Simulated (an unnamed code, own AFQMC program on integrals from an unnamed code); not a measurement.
# CH2Se (singlet): AFQMC on the coupled-cluster ladder at distance C1–Se2 = 2.095 Å, cc-pVDZ, part 2 of 2

unnamed code, Gaussian basis, and an in-house AFQMC program on its integrals; all values are calculated; cc-pVDZ, frozen cores. The steps go on from the part before.

**14. CCSDT(Q) on UHF**

Input file in.yaml:

```yaml
crystal:
  periodic: [false, false, false]
  atoms:
    - {symbol: C, position_ang: [0.000000, 0.000000, 1.766564]}
    - {symbol: Se, position_ang: [0.000000, 0.000000, -0.328436]}
    - {symbol: H, position_ang: [0.000000, 0.924142, 2.339256]}
    - {symbol: H, position_ang: [0.000000, -0.924142, 2.339256]}
basis:
  gaussian: {orbitals: cc-pVDZ}
magnetization: {spin_polarized: true, initial_magnetization: 0}
correlation: {method: ccsdt_q, electrons: outside_noble_gas}
```

On the command line:

```console
$ dft run in.yaml --threads 1 --pin off --events-out ev --progress --plain --max-ram 1382MiB
```

The program printed (excerpt; [...] marks lines left out):

```text
Functional definition: HF
  name "HF"
  cite "Fock, Z. Phys. 61, 126 (1930) doi:10.1007/BF01340294"
  parent pbe
[...]
973 factors; integrals over basis functions are off by at most 2.2e-7 eV
[...]
mean field -66362.64816880 eV, -2438.7823379848 hartree, gradient 1.9e-6 eV, S^2 0.890902; 13 other end points of the search recorded, 0 dependent functions left out
determinant -66362.64816880 eV, -2438.7823379848 hartree, with singles and doubles -66369.51367434 eV, -2439.0346406600 hartree
determinant -66362.30773544 eV, -2438.7698272898 hartree, with singles and doubles -66368.85956306 eV, -2439.0106025135 hartree
determinant -66361.64288886 eV, -2438.7453946285 hartree, with singles and doubles -66369.57446104 eV, -2439.0368745300 hartree
15 core orbitals not correlated: weight in the atoms' cores, before any rotation towards them, 1.000 or more for the frozen orbitals, at most 0.000 for the correlated occupied ones
reference -66362.64816880 eV, -2438.7823379848 hartree; 6, 6 occupied and 30, 30 virtual orbitals, 973 factors
second order -5.76031138 eV of doubles, -0.00000000 eV of singles
cycle   1  -6.37885236 eV  change   -6.2e-1 eV  update   9.0e-2
[...]
cycle  24  -7.39555164 eV  change   -1.6e-7 eV  update   1.3e-7
perturbative correction -0.06918397 eV, -0.0025424641 hartree
Total energy: -66370.11290441 eV, -2439.0566619588 hartree
```

It took 22 s on 1 thread of Intel Xeon Platinum 8488C (Sapphire Rapids), shared host; peak memory 0.31 GiB.

From the report: ⟨S²⟩ of the determinant 0.891 (pure singlet: 0.00); correlation -7.4647 eV; T1 0.105; largest double amplitude 0.44. The determinant of CCSDT(Q) (⟨S²⟩ 0.89) is far from a pure spin state, so its energy mixes those of several spin states; high orders of coupled cluster remove much of that, low ones don't.

**15. Phaseless AFQMC, CISD trial on UHF**

It reads the integrals that the CCSD(T) run on this determinant wrote.

On the command line:

```console
$ afqmc ham --method phaseless --trial cisd --walkers 60 --populations 1 --least-time 40 --time-step 0.005 --steps-per-block 50 --equilibration-blocks 28 --max-blocks 300 --target-error 0.00042 --factor-cut 1e-05 --start spin_pure --seed 993 --release-times 0.24,0.51,0.99,1.62,2.4 --release-step 0.03 --release-every 4 --taylor-order 6
```

The program printed:

```text
orbitals 36  electrons 6 6  factors 274 of 548
reference energy -2438.78233616 Eh
CCSD correlation -0.25463849 Eh in 14 cycles, weight of the determinant in the CISD state 0.7479
energy of the start -2438.980380 Eh
 block  time / (1/Eh)  mean weight  energy / Eh
     1     0.250  1.0026  -2439.009293
     2     0.500  1.0013  -2439.023976
     3     0.750  1.0010  -2439.038444
     4     1.000  1.0001  -2439.040774
     5     1.250  0.9986  -2439.048450
     6     1.500  0.9993  -2439.058027
     7     1.750  1.0011  -2439.048077
     8     2.000  0.9988  -2439.051890
     9     2.250  0.9996  -2439.050796
    10     2.500  0.9991  -2439.055508
    17     4.250  1.0007  -2439.039624
    25     6.250  0.9998  -2439.056593
    33     8.250  0.9995  -2439.040661
    41    10.250  0.9997  -2439.060575
    49    12.250  1.0016  -2439.067728
    57    14.250  0.9990  -2439.063147
    65    16.250  1.0004  -2439.056986
    73    18.250  0.9978  -2439.058997
    81    20.250  0.9986  -2439.064628
    89    22.250  0.9990  -2439.053009
    97    24.250  0.9995  -2439.059715
   105    26.250  0.9992  -2439.072554
   113    28.250  1.0017  -2439.058172
   121    30.250  1.0014  -2439.052910
   129    32.250  1.0004  -2439.042699
   137    34.250  1.0002  -2439.044204
   145    36.250  1.0008  -2439.052119
   153    38.250  0.9961  -2439.055091
   161    40.250  1.0001  -2439.058306
   169    42.250  0.9998  -2439.070069
   177    44.250  1.0004  -2439.047685
   185    46.250  1.0013  -2439.054364
   193    48.250  1.0034  -2439.050584
   201    50.250  0.9983  -2439.053125
   209    52.250  1.0010  -2439.042105
   217    54.250  1.0012  -2439.038465
   225    56.250  1.0017  -2439.054036
   233    58.250  0.9984  -2439.052621
   241    60.250  1.0016  -2439.052394
   249    62.250  0.9998  -2439.049951
   257    64.250  1.0003  -2439.050554
   265    66.250  1.0019  -2439.046380
   273    68.250  1.0003  -2439.057600
   281    70.250  1.0000  -2439.070901
   289    72.250  0.9995  -2439.049266
   297    74.250  1.0000  -2439.039253
   305    76.250  1.0020  -2439.069621
   313    78.250  0.9993  -2439.044482
   321    80.250  0.9985  -2439.056084
blocks merged  error / Eh  count
     1  0.000489  300
     2  0.000625  150
     4  0.000775  75
     8  0.000920  37
    16  0.001030  18
    32  0.001093  9
released: time / (1/Eh)  energy / Eh  error  mean overlap
  0.24  -2439.054535  0.000938  1.0141
  0.51  -2439.054909  0.000943  1.0102
  0.99  -2439.055238  0.001227  1.0043
  1.62  -2439.056317  0.001101  0.9885
  2.40  -2439.057719  0.001769  0.9642
energy -2439.054178 +/- 0.001030 Eh
```

Energy -66370.0453 ± 0.0280 eV. Caveats: constraint bias not in the error; error above the target.

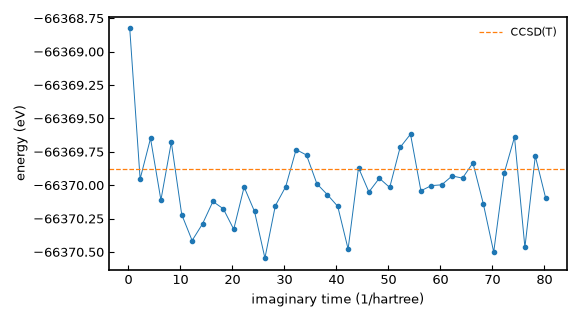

Block energies along the walk.

**16. Phaseless AFQMC, single-determinant trial on UHF**

It reads the integrals that the CCSD(T) run on this determinant wrote.

On the command line:

```console
$ afqmc ham --method phaseless --trial hf --walkers 120 --populations 1 --least-time 40 --time-step 0.005 --steps-per-block 20 --equilibration-blocks 112 --max-blocks 600 --target-error 0.00126 --factor-cut 1e-05 --start spin_pure --seed 4538 --taylor-order 6
```

The program printed:

```text
orbitals 36  electrons 6 6  factors 274 of 548
reference energy -2438.78233616 Eh
CCSD correlation -0.25463849 Eh in 14 cycles, weight of the determinant in the CISD state 0.7479
energy of the start -2438.793848 Eh
 block  time / (1/Eh)  mean weight  energy / Eh
     1     0.100  0.9998  -2438.845642
     2     0.200  1.0020  -2438.888221
     3     0.300  1.0018  -2438.924359
     4     0.400  1.0011  -2438.931340
     5     0.500  1.0006  -2438.948825
     6     0.600  1.0006  -2438.968083
     7     0.700  1.0019  -2438.987136
     8     0.800  0.9981  -2438.987375
     9     0.900  0.9991  -2438.997260
    10     1.000  1.0005  -2438.995812
    18     1.800  1.0015  -2439.032933
    35     3.500  0.9996  -2439.056640
    52     5.200  1.0006  -2439.069395
    69     6.900  0.9982  -2439.052936
    86     8.600  1.0012  -2439.107266
   103    10.300  0.9969  -2439.046954
   120    12.000  1.0006  -2439.054323
   137    13.700  0.9994  -2439.046731
   154    15.400  1.0003  -2439.083139
   171    17.100  1.0005  -2439.055419
   188    18.800  1.0010  -2439.062834
   205    20.500  0.9981  -2439.068965
   222    22.200  0.9998  -2439.047110
   239    23.900  0.9995  -2439.033694
   256    25.600  0.9993  -2439.070053
   273    27.300  1.0003  -2439.077865
   290    29.000  0.9999  -2439.051673
   307    30.700  0.9993  -2439.059935
   324    32.400  0.9993  -2439.082688
   341    34.100  1.0010  -2439.041187
   358    35.800  0.9990  -2439.051227
   375    37.500  0.9996  -2439.050610
   392    39.200  1.0017  -2439.073387
   409    40.900  0.9995  -2439.061523
   426    42.600  0.9976  -2439.056949
   443    44.300  0.9999  -2439.052491
   460    46.000  1.0011  -2439.023212
   477    47.700  1.0014  -2439.058940
   494    49.400  1.0003  -2439.028617
   511    51.100  0.9986  -2439.029099
   528    52.800  0.9988  -2439.062025
   545    54.500  0.9990  -2439.049244
   562    56.200  0.9991  -2439.081363
   579    57.900  0.9998  -2439.041223
   596    59.600  1.0030  -2439.043007
   613    61.300  0.9994  -2439.042013
   630    63.000  0.9991  -2439.035421
   647    64.700  1.0001  -2439.036939
   664    66.400  1.0019  -2439.049214
   681    68.100  1.0002  -2439.086455
   698    69.800  1.0003  -2439.058126
blocks merged  error / Eh  count
     1  0.000731  600
     2  0.000978  300
     4  0.001263  150
     8  0.001582  75
    16  0.001951  37
    32  0.002111  18
    64  0.002641  9
energy -2439.053494 +/- 0.002111 Eh
```

Hardware: 1 thread of Intel Xeon Platinum 8488C (Sapphire Rapids), shared host.

Energy -66370.0267 ± 0.0574 eV. Caveats: constraint bias not in the error; error above the target. The error still grows with block length (0.0531 to 0.0719 eV), so the bar may be too small.

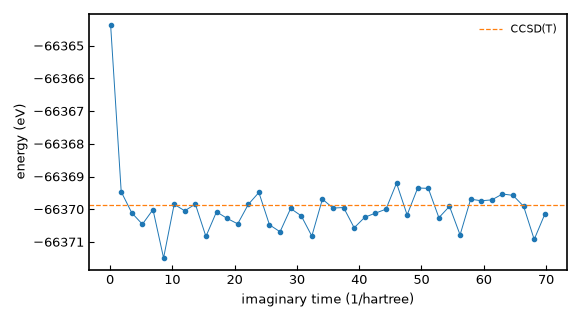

Block energies along the walk.

**17. Free-projection AFQMC, CISD trial on UHF**

It reads the integrals that the CCSD(T) run on this determinant wrote.

On the command line:

```console
$ afqmc ham --method free --trial cisd --walkers 60 --time-step 0.03 --max-blocks 80 --target-error 0.00042 --factor-cut 1e-05 --seed 6933 --times 0,0.21,0.42,0.81,1.2,1.8,2.4,3 --taylor-order 8
```

The program printed:

```text
orbitals 36  electrons 6 6  factors 274 of 548
reference energy -2438.78233616 Eh
CCSD correlation -0.25463849 Eh in 14 cycles, weight of the determinant in the CISD state 0.7479
repeat  energy at the last time / Eh  error
    10  -2439.055819  0.001844
    20  -2439.050244  0.002781
    30  -2439.049455  0.002473
    40  -2439.050751  0.002149
    50  -2439.050624  0.001939
    60  -2439.050273  0.001689
    70  -2439.050625  0.001553
    80  -2439.050674  0.001396
time / (1/Eh)  energy / Eh  error  mean overlap
  0.00  -2439.037685  0.000392  1.3382
  0.21  -2439.043077  0.000488  1.3328
  0.42  -2439.045704  0.000556  1.3323
  0.81  -2439.048258  0.000608  1.3276
  1.20  -2439.049628  0.000693  1.3232
  1.80  -2439.050367  0.000853  1.3237
  2.40  -2439.050731  0.000962  1.3433
  3.00  -2439.050674  0.001396  1.3441
energy -2439.050674 +/- 0.001396 Eh
```

Energy -66369.9500 ± 0.0380 eV. The run doesn't count as converged. Caveats: remainder of the start not in the error; start is not spin pure; error above the target.

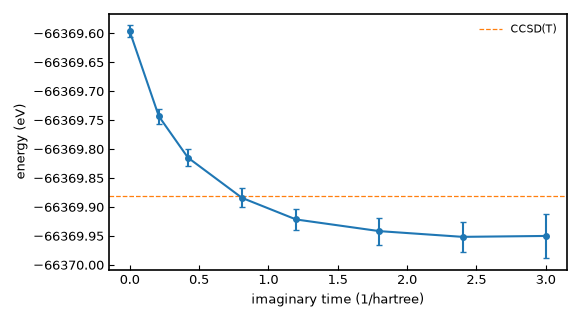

Energy against projection time, with error bars.

**18. Free-projection AFQMC, CID trial on UHF (settings varied)**

It reads the integrals that the CCSD(T) run on this determinant wrote.

On the command line:

```console
$ afqmc ham --method free --trial cid --walkers 20 --time-step 0.05 --max-blocks 30 --target-error 0.00084 --factor-cut 1e-06 --seed 1768 --times 0,2,5,8,12 --taylor-order 8
```

The program printed:

```text
orbitals 36  electrons 6 6  factors 324 of 548
reference energy -2438.78233616 Eh
CCSD correlation -0.25463884 Eh in 14 cycles, weight of the determinant in the CISD state 0.7479
repeat  energy at the last time / Eh  error
    10  -2438.959051  0.136026
    20  -2439.019130  0.038303
    30  -2439.002842  0.043604
time / (1/Eh)  energy / Eh  error  mean overlap
  0.00  -2439.036958  0.000818  1.2034
  2.00  -2439.049805  0.002059  1.1617
  5.00  -2439.052115  0.003175  1.0571
  8.00  -2439.042031  0.006759  1.1580
 12.00  -2439.002842  0.043604  0.6381
energy -2439.002842 +/- 0.043604 Eh
```

Hardware: 1 thread of Intel Xeon Platinum 8488C (Sapphire Rapids), shared host.

Energy -66368.6484 ± 1.1865 eV. The run doesn't count as converged. Caveats: remainder of the start not in the error; start is not spin pure; phase noise grows fast; error above the target.

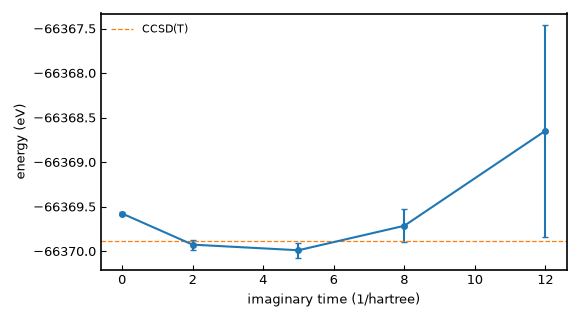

Energy against projection time, with error bars.

**19. All levels side by side**

On the RHF determinant, counted from CCSDT(Q) (a yardstick, not exact):

```
                                                   level  energy (eV)  from CCSDT(Q) (kJ/mol)  statistical error (kJ/mol)
                                                      HF  -66361.6428                  +817.3                                     
                                                     MP2  -66368.7196                  +134.5                                     
                                                    CCSD  -66369.5753                   +51.9                                     
                                                 CCSD(T)  -66370.0630                    +4.9                                     
                                                CCSDT(Q)  -66370.1136                     0.0                                     
Free-projection AFQMC, CISD trial, step 0.03, 60 walkers  -66370.0618                    +5.0                         3.3
```

On the UHF determinant, counted from CCSDT(Q) (a yardstick, not exact):

```
                                                             level  energy (eV)  from CCSDT(Q) (kJ/mol)  statistical error (kJ/mol)
                                                                HF  -66362.6481                  +720.2                                     
                                                               MP2  -66368.4084                  +164.5                                     
                                                              CCSD  -66369.5772                   +51.7                                     
                                                           CCSD(T)  -66369.8815                   +22.3                                     
                                                          CCSDT(Q)  -66370.1129                     0.0                                     
               Phaseless AFQMC, CISD trial, step 0.005, 60 walkers  -66370.0453                    +6.5                         2.7
Phaseless AFQMC, single-determinant trial, step 0.005, 120 walkers  -66370.0267                    +8.3                         5.5
```

The functionals' totals stand on their own zeros and serve differences with other points: PBE -66404.907 eV; r2SCAN -66415.085 eV; PBE0 -66406.921 eV; B3LYP -66417.141 eV; wB97M-V -66411.603 eV; B2PLYP -66403.144 eV.

**20. Results**

This closing draws on all 2 parts.

| quantity | value |
| --- | --- |
| CCSD(T) on RHF from CCSDT(Q) | +4.9 kJ/mol |
| Free-projection AFQMC, CISD trial on RHF from CCSDT(Q) | +5.0 ± 3.3 kJ/mol |
| CCSD(T) on UHF from CCSDT(Q) | +22.3 kJ/mol |
| Phaseless AFQMC, CISD trial on UHF from CCSDT(Q) | +6.5 ± 2.7 kJ/mol |
| Phaseless AFQMC, single-determinant trial on UHF from CCSDT(Q) | +8.3 ± 5.5 kJ/mol |

Free projection has no constraint; at the last time it gives +5.0 ± 3.3 kJ/mol. On UHF the phaseless walk with the CISD trial lies +6.5 kJ/mol from CCSDT(Q), within three error bars. Error bars are statistical and leave out the constraint, the time step and what remains of the start.
